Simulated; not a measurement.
# Cost against accuracy in the optics of BN

How far do the settings move the optical read-outs of BN? The cell comes from an older database entry, whose edges can differ from later determinations, mostly by under a per cent.

Main program and level: unnamed code; DFT, PBE, plane-wave PAW, default files, scalar-relativistic, independent-particle optical response without local fields.

The database entry behind the starting cell differs from later determinations by our own check (about 0.3 % short, minor phase), so it need not match the best structure at ambient conditions.

### Step 1. Starting point

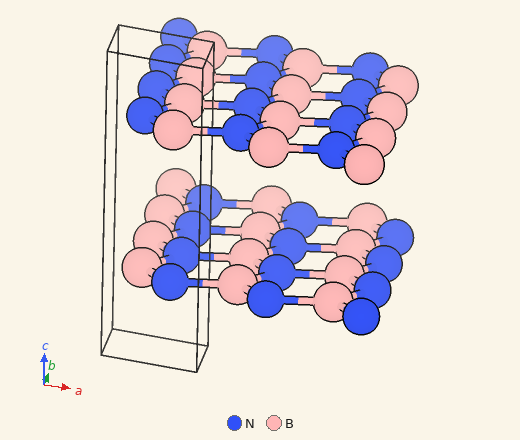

The starting structure, seen slightly off an axis (nitrogen blue, boron pink). 3×4×1 cells are drawn.

### Step 2. Spectrum

With the density converged, the vertical transitions are summed over the zone.

The input, input.yaml:

```yaml
crystal:
  lattice:
    - [2.49824, 0.0, 0.0]
    - [-1.24912, 2.1635393048, 0.0]
    - [0.0, 0.0, 6.6357]
  atoms:
    - { symbol: "N", position: [0.6666666667, 0.3333333333, 0.25] }
    - { symbol: "N", position: [0.3333333333, 0.6666666667, 0.75] }
    - { symbol: B, position: [0.6666666667, 0.3333333333, 0.75] }
    - { symbol: B, position: [0.3333333333, 0.6666666667, 0.25] }
kpoints:
  mp_grid: { grid: [11, 11, 4] }
scf:
  occupations: { method: fixed }
hamiltonian:
  xc: pbe
  pseudopotentials: { kind: paw }
output:
  optics:
    e_range: [0, 14]
    de: 0.05
    sigma: 0.1
    nscf_kmesh: { grid: [12, 12, 4] }
    bands: { spectra_wanted_up_to: 14 }
```

On the command line:

```sh
> dft run input.yaml --threads 4 --pin off --max-ram 8192MiB --backend cpu --events-out ev --progress --plain --runs-dir out
```

Numbers of over 12 decimals in the logs are rounded to 6 here.

Log:

```text
[...]
Crystal: 4 atoms, lattice volume = 35.866 Å³
Basis set: ecut = 420 eV, 689 PW (Γ)
Bands: 12, of which v1, the nominal top of the filled ones, is band 8 counted from 1 (7 counted from 0)
[...]
Space group: P63/mmc (ITA 194), of the structure as read, at distance tolerance 3.3e-5 Å
k-points: 48 of 484
[...]
preconditioner: auto → none  [insulator: Δε(μ)=4.340 eV  Ē_g=15.900 eV  n_scr=4 (ndim 8)  ℏωp=24.8 eV  f_vac=0.022  ε∞_Penn≈3.4]
[...]
SCF 1 converged in 7 iterations: F = -1084.801884 eV  dr2 = 4.92e-12
[...]
SCF converged after 7 iterations
Free energy (F): -1084.801884 eV
[...]
Fermi energy:    4.823592 eV
[...]
(head of the table of spectra)
# eps_inf(xx yy zz) = 4.837318 4.837318 3.017139
# eps_inf_bands = all
# eps_inf_summed_bands(xx yy zz) = 4.773977 4.773977 2.864627
# eps_inf_completed(xx yy zz) = 4.837318 4.837318 3.017139
# k_sum = mesh_cells
# eps2_relative_error = 0.0009
# eps_inf_relative_error = 0.0045
# f_sum_n_eff(xx yy zz) = 12.031210 12.031210 8.724732 of n_electrons = 16.000000
# f_sum_n_eff_momentum_only(xx yy zz) = 12.977001 12.977001 10.383599
# n_bands = 21
# n_bands_set_by = photon_energy
# valid_up_to_ev = 20.314682
# evaluated_top_ev = 44.850000
# all_electron_strengths = true
# band_completion = completed
# lanczos_steps = 7
# wanted_up_to_ev = 14.000000
# change_inside_cells = 0.0016 (estimated)
```

Elapsed: 24 s, on 4 threads of Intel Xeon at 2.50GHz (Skylake/Cascade Lake), shared host; peak memory 0.58 GiB; 92 s of CPU time.

Numbers from this step:

```
electronic dielectric constant ε∞, mean over x, y and z (by symmetry where fewer were run) : 4.231
absorption onset, first axis (α over 10⁴ cm⁻¹, or the direct gap if that lies higher)      : 4.664 eV
main peak of Im epsilon, first axis                                                        : 5.706 eV
centre of weight of the strongest loss peak in the window                                  : 8.004 eV
least direct gap on the mesh                                                               : 4.664 eV
bands summed                                                                               : 21
spectra valid up to                                                                        : 20.31 eV
program's estimate of the k-sum error in Im epsilon                                        : 0.09 %
electrons in the f-sum                                                                     : 12.03
```

The Im ε has structure finer than the step of the table below, so its rows give means over 1 eV, whole bins alone (the curve runs from 0 to 14 eV). Peaks (eV: height): E ∥ x or y 5.7: 15.4; E ∥ z 4.8: 1.39, 9.9: 8.43, 13.7: 6.33.

The Im ε by photon energy; means over each step:

| photon energy (eV) | E ∥ x or y | E ∥ z |
| --- | --- | --- |
| 4 | 0.00117 | 3.6e-4 |
| 5 | 6.19 | 1.08 |
| 6 | 10.0 | 0.827 |
| 7 | 3.06 | 0.465 |
| 8 | 1.46 | 0.332 |
| 9 | 0.851 | 0.552 |
| 10 | 0.594 | 6.36 |
| 11 | 0.665 | 4.29 |
| 12 | 0.686 | 2.49 |
| 13 | 3.95 | 3.42 |

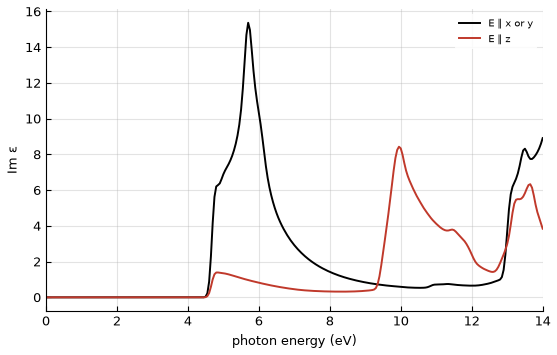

Im ε, plotted against photon energy.

### Step 3. Scissors of 0.4 eV

A scissors shift moves all empty bands up rigidly, as a cheap stand-in for the quasiparticle correction.

Edit input.yaml of step 2 so:

```diff
@@ -22,2 +22,3 @@
     sigma: 0.1
+    scissors: 0.4
     nscf_kmesh: { grid: [12, 12, 4] }
```

Log:

```text
[...]
Crystal: 4 atoms, lattice volume = 35.866 Å³
Basis set: ecut = 420 eV, 689 PW (Γ)
Bands: 12, of which v1, the nominal top of the filled ones, is band 8 counted from 1 (7 counted from 0)
[...]
k-points: 48 of 484
[...]
SCF 1 converged in 7 iterations: F = -1084.801884 eV  dr2 = 4.92e-12
[...]
SCF converged after 7 iterations
Free energy (F): -1084.801884 eV
[...]
Fermi energy:    4.823592 eV
[...]
(head of the table of spectra)
# eps_inf(xx yy zz) = 4.650411 4.650411 2.947891
# eps_inf_bands = all
# eps_inf_summed_bands(xx yy zz) = 4.587701 4.587701 2.797041
# eps_inf_completed(xx yy zz) = 4.650411 4.650411 2.947891
# k_sum = mesh_cells
# eps2_relative_error = 0.0009
# eps_inf_relative_error = 0.0045
# f_sum_n_eff(xx yy zz) = 12.031210 12.031210 8.724732 of n_electrons = 16.000000
# f_sum_n_eff_momentum_only(xx yy zz) = 12.977001 12.977001 10.383599
# n_bands = 21
# n_bands_set_by = photon_energy
# valid_up_to_ev = 20.714682
# evaluated_top_ev = 45.250000
# all_electron_strengths = true
# band_completion = completed
# lanczos_steps = 7
# wanted_up_to_ev = 14.000000
# change_inside_cells = 0.0016 (estimated)
```

Elapsed: 23 s, on 4 threads; peak memory 0.59 GiB; 89 s of CPU time.

This step gave:

* electronic dielectric constant ε∞, mean over x, y and z (by symmetry where fewer were run): 4.083
* absorption onset, first axis (α over 10⁴ cm⁻¹, or the direct gap if that lies higher): 5.064 eV
* main peak of Im epsilon, first axis: 6.106 eV
* centre of weight of the strongest loss peak in the window: 8.429 eV
* least direct gap on the mesh: 5.064 eV
* spectra valid up to: 20.71 eV

The Im ε, E ∥ x or y has structure finer than the step of the table below, so its rows give means over 1 eV, whole bins alone (the curve runs from 0 to 14 eV). Peaks (eV: height): base run 5.7: 15.4; scissors of 0.4 eV 6.1: 15.4.

The runs together, line E ∥ x or y. Im ε, E ∥ x or y against photon energy; means over each step:

| photon energy (eV) | base run | scissors of 0.4 eV |
| --- | --- | --- |
| 4 | 0.00117 | 0 |
| 5 | 6.19 | 2.82 |
| 6 | 10.0 | 10.8 |
| 7 | 3.06 | 4.69 |
| 8 | 1.46 | 1.91 |
| 9 | 0.851 | 1.03 |
| 10 | 0.594 | 0.672 |
| 11 | 0.665 | 0.591 |
| 12 | 0.686 | 0.697 |
| 13 | 3.95 | 1.40 |

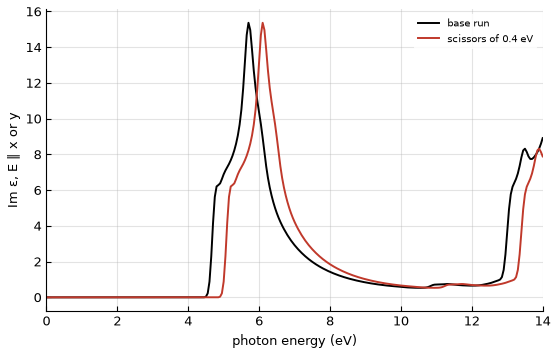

Im ε, E ∥ x or y against photon energy.

ε∞ goes from 4.23 to 4.08, the least direct gap goes from 4.66 to 5.06 eV, the onset goes from 4.66 to 5.06 eV and the main peak goes from 5.71 to 6.11 eV, at about the same cost.

### Step 4. Scissors of 0.8 eV

Edit input.yaml of step 3 so:

```diff
@@ -22,3 +22,3 @@
     sigma: 0.1
-    scissors: 0.4
+    scissors: 0.8
     nscf_kmesh: { grid: [12, 12, 4] }
```

Log:

```text
[...]
Crystal: 4 atoms, lattice volume = 35.866 Å³
Basis set: ecut = 420 eV, 689 PW (Γ)
Bands: 12, of which v1, the nominal top of the filled ones, is band 8 counted from 1 (7 counted from 0)
[...]
k-points: 48 of 484
[...]
SCF 1 converged in 7 iterations: F = -1084.801884 eV  dr2 = 4.92e-12
[...]
SCF converged after 7 iterations
Free energy (F): -1084.801884 eV
[...]
Fermi energy:    4.823592 eV
[...]
(head of the table of spectra)
# eps_inf(xx yy zz) = 4.483857 4.483857 2.885596
# eps_inf_bands = all
# eps_inf_summed_bands(xx yy zz) = 4.416136 4.416136 2.702890
# eps_inf_completed(xx yy zz) = 4.483857 4.483857 2.885596
# k_sum = mesh_cells
# eps2_relative_error = 0.0009
# eps_inf_relative_error = 0.0045
# f_sum_n_eff(xx yy zz) = 11.912326 11.912326 8.101311 of n_electrons = 16.000000
# f_sum_n_eff_momentum_only(xx yy zz) = 12.888489 12.888489 9.850690
# n_bands = 20
# n_bands_set_by = photon_energy
# valid_up_to_ev = 19.594220
# evaluated_top_ev = 45.000000
# all_electron_strengths = true
# band_completion = completed
# lanczos_steps = 8
# wanted_up_to_ev = 14.000000
# change_inside_cells = 0.0021 (estimated)
```

Elapsed: 22 s, on 4 threads; peak memory 0.58 GiB; 84 s of CPU time.

Read-outs, printed or worked out from the files:

```
electronic dielectric constant ε∞, mean over x, y and z (by symmetry where fewer were run) : 3.951
absorption onset, first axis (α over 10⁴ cm⁻¹, or the direct gap if that lies higher)      : 5.464 eV
main peak of Im epsilon, first axis                                                        : 6.506 eV
centre of weight of the strongest loss peak in the window                                  : 8.852 eV
least direct gap on the mesh                                                               : 5.464 eV
bands summed                                                                               : 20
spectra valid up to                                                                        : 19.59 eV
electrons in the f-sum                                                                     : 11.91
```

The Im ε, E ∥ x or y has structure finer than the step of the table below, so its rows give means over 1 eV, whole bins alone (the curve runs from 0 to 14 eV). Peaks (eV: height): base run 5.7: 15.4; scissors of 0.8 eV 6.5: 15.4.

The runs together, line E ∥ x or y. Table of Im ε, E ∥ x or y by photon energy; means over each step:

| photon energy (eV) | base run | scissors of 0.8 eV |
| --- | --- | --- |
| 4 | 0.00117 | 0 |
| 5 | 6.19 | 0.276 |
| 6 | 10.0 | 8.54 |
| 7 | 3.06 | 8.23 |
| 8 | 1.46 | 2.58 |
| 9 | 0.851 | 1.29 |
| 10 | 0.594 | 0.780 |
| 11 | 0.665 | 0.569 |
| 12 | 0.686 | 0.697 |
| 13 | 3.95 | 0.717 |

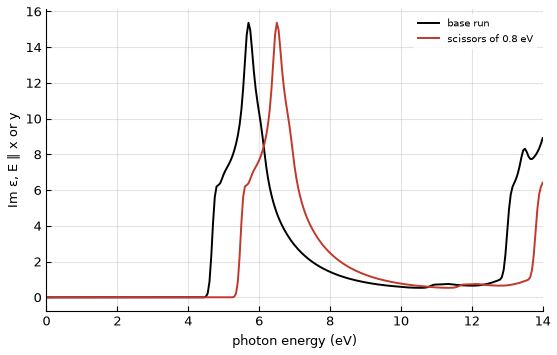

Im ε, E ∥ x or y against photon energy.

ε∞ goes from 4.23 to 3.95, the least direct gap goes from 4.66 to 5.46 eV, the onset goes from 4.66 to 5.46 eV and the main peak goes from 5.71 to 6.51 eV, at about the same cost.

### Step 5. Scissors of 1.2 eV

The gap is opened by hand; the transitions move up and the static response falls.

Edit input.yaml of step 4 so:

```diff
@@ -22,3 +22,3 @@
     sigma: 0.1
-    scissors: 0.8
+    scissors: 1.2
     nscf_kmesh: { grid: [12, 12, 4] }
```

Log:

```text
[...]
Crystal: 4 atoms, lattice volume = 35.866 Å³
Basis set: ecut = 420 eV, 689 PW (Γ)
Bands: 12, of which v1, the nominal top of the filled ones, is band 8 counted from 1 (7 counted from 0)
[...]
k-points: 48 of 484
[...]
SCF 1 converged in 7 iterations: F = -1084.801884 eV  dr2 = 4.92e-12
[...]
SCF converged after 7 iterations
Free energy (F): -1084.801884 eV
[...]
Fermi energy:    4.823592 eV
[...]
(head of the table of spectra)
# eps_inf(xx yy zz) = 4.333953 4.333953 2.826580
# eps_inf_bands = all
# eps_inf_summed_bands(xx yy zz) = 4.266914 4.266914 2.645943
# eps_inf_completed(xx yy zz) = 4.333953 4.333953 2.826580
# k_sum = mesh_cells
# eps2_relative_error = 0.0009
# eps_inf_relative_error = 0.0045
# f_sum_n_eff(xx yy zz) = 11.912326 11.912326 8.101311 of n_electrons = 16.000000
# f_sum_n_eff_momentum_only(xx yy zz) = 12.888489 12.888489 9.850690
# n_bands = 20
# n_bands_set_by = photon_energy
# valid_up_to_ev = 19.994220
# evaluated_top_ev = 45.400000
# all_electron_strengths = true
# band_completion = completed
# lanczos_steps = 8
# wanted_up_to_ev = 14.000000
# change_inside_cells = 0.0021 (estimated)
```

Wall time 22 s (4 threads); peak memory 0.58 GiB.

Numbers from this step:

- electronic dielectric constant ε∞, mean over x, y and z (by symmetry where fewer were run): 3.831
- absorption onset, first axis (α over 10⁴ cm⁻¹, or the direct gap if that lies higher): 5.864 eV
- main peak of Im epsilon, first axis: 6.906 eV
- centre of weight of the strongest loss peak in the window: 9.273 eV
- least direct gap on the mesh: 5.864 eV
- spectra valid up to: 19.99 eV

The Im ε, E ∥ x or y has structure finer than the step of the table below, so its rows give means over 1 eV, whole bins alone (the curve runs from 0 to 14 eV). Peaks (eV: height): base run 5.7: 15.4; scissors of 1.2 eV 6.9: 15.4.

The runs together, line E ∥ x or y. The Im ε, E ∥ x or y by photon energy; means over each step:

| photon energy (eV) | base run | scissors of 1.2 eV |
| --- | --- | --- |
| 4 | 0.00117 | 0 |
| 5 | 6.19 | 0 |
| 6 | 10.0 | 4.36 |
| 7 | 3.06 | 10.8 |
| 8 | 1.46 | 3.70 |
| 9 | 0.851 | 1.66 |
| 10 | 0.594 | 0.935 |
| 11 | 0.665 | 0.629 |
| 12 | 0.686 | 0.626 |
| 13 | 3.95 | 0.685 |

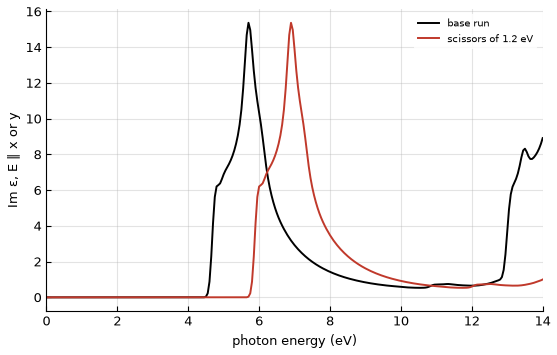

Im ε, E ∥ x or y, plotted against photon energy.

ε∞ goes from 4.23 to 3.83, the least direct gap goes from 4.66 to 5.86 eV, the onset goes from 4.66 to 5.86 eV and the main peak goes from 5.71 to 6.91 eV, at about the same cost.

### Step 6. Scissors of 1.6 eV

Edit input.yaml of step 5 so:

```diff
@@ -22,3 +22,3 @@
     sigma: 0.1
-    scissors: 1.2
+    scissors: 1.6
     nscf_kmesh: { grid: [12, 12, 4] }
```

Log:

```text
[...]
Crystal: 4 atoms, lattice volume = 35.866 Å³
Basis set: ecut = 420 eV, 689 PW (Γ)
Bands: 12, of which v1, the nominal top of the filled ones, is band 8 counted from 1 (7 counted from 0)
[...]
k-points: 48 of 484
[...]
SCF 1 converged in 7 iterations: F = -1084.801884 eV  dr2 = 4.92e-12
[...]
SCF converged after 7 iterations
Free energy (F): -1084.801884 eV
[...]
Fermi energy:    4.823592 eV
[...]
(head of the table of spectra)
# eps_inf(xx yy zz) = 4.197733 4.197733 2.771733
# eps_inf_bands = all
# eps_inf_summed_bands(xx yy zz) = 4.121784 4.121784 2.568765
# eps_inf_completed(xx yy zz) = 4.197733 4.197733 2.771733
# k_sum = mesh_cells
# eps2_relative_error = 0.0009
# eps_inf_relative_error = 0.0045
# f_sum_n_eff(xx yy zz) = 11.698995 11.698995 7.679067 of n_electrons = 16.000000
# f_sum_n_eff_momentum_only(xx yy zz) = 12.754592 12.754592 9.392205
# n_bands = 19
# n_bands_set_by = photon_energy
# valid_up_to_ev = 20.394220
# evaluated_top_ev = 44.800000
# all_electron_strengths = true
# band_completion = completed
# lanczos_steps = 9
# wanted_up_to_ev = 14.000000
# change_inside_cells = 0.0023 (estimated)
```

Elapsed: 23 s, on 4 threads; peak memory 0.58 GiB; 87 s of CPU time.

Numbers from this step:

```
electronic dielectric constant ε∞, mean over x, y and z (by symmetry where fewer were run) : 3.722
absorption onset, first axis (α over 10⁴ cm⁻¹, or the direct gap if that lies higher)      : 6.264 eV
main peak of Im epsilon, first axis                                                        : 7.306 eV
centre of weight of the strongest loss peak in the window                                  : 9.693 eV
least direct gap on the mesh                                                               : 6.264 eV
bands summed                                                                               : 19
spectra valid up to                                                                        : 20.39 eV
electrons in the f-sum                                                                     : 11.70
```

[end of part 1 of 2]

[Logs are printed without paths, hosts, clocks, repeated set-up lines and the standing remarks that a program may print on its own settings, such as how far it seeks lower states.]

[Hosts, paths, dates, database ids (printed as entryN), source tags and the programs' standing remarks are cut or masked in the printed files.]
